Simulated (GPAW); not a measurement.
# X-ray absorption near the Mo L₃ edge of MoSi₂: what the core hole does

MoSi₂ (space group I4/mmm, No. 139), a = 3.200 Å and c = 7.861 Å. The absorbing Mo atom has ten Si at 2.62 Å and four Mo at 3.20 Å as nearest neighbours. The Mo L₃ edge was computed with PBE in GPAW, from dipole transitions into the empty bands. The lines are broadened by a Gaussian of 1.78 eV full width that widens to 3.5 eV at 25 eV.

Both curves are for the same site and scaled to the same mean over the first 20 eV, so a change of the whole doesn't show. Each counts energy from its own Fermi level.

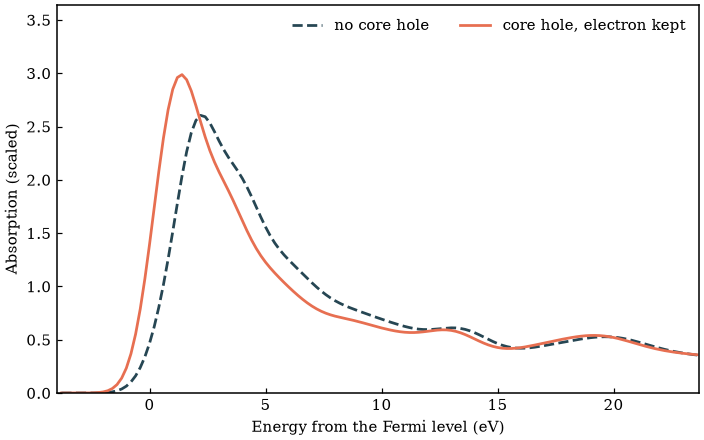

Point by point the curves differ by up to 47 % of the greatest height. A strong maximum moves from 2.3 to 1.4 eV. Only the L₃ part is shown: the L₂ edge isn't added. Only 6.4 Å part a hole from its images, so a larger cell could change the shape somewhat.

What the underlying runs cost (GPAW, PBE, Si2Mo, cutoff 430 eV), all on 4 MPI ranks of Intel Xeon 6975P-C (Granite Rapids), shared host:

| run | atoms | k-mesh | spectrum's k-mesh | empty bands | core hole | wall time |
| --- | --- | --- | --- | --- | --- | --- |
| SCF | 3 | 11×11×11 | – | – | – | 12 s |
| core-level spectrum | 3 | 15×15×15 | 11×11×11 | 32 | – | 50 s |
| core-level spectrum | 15 | 5×5×5 | 5×5×5 | 147 | XCH | 85 s |
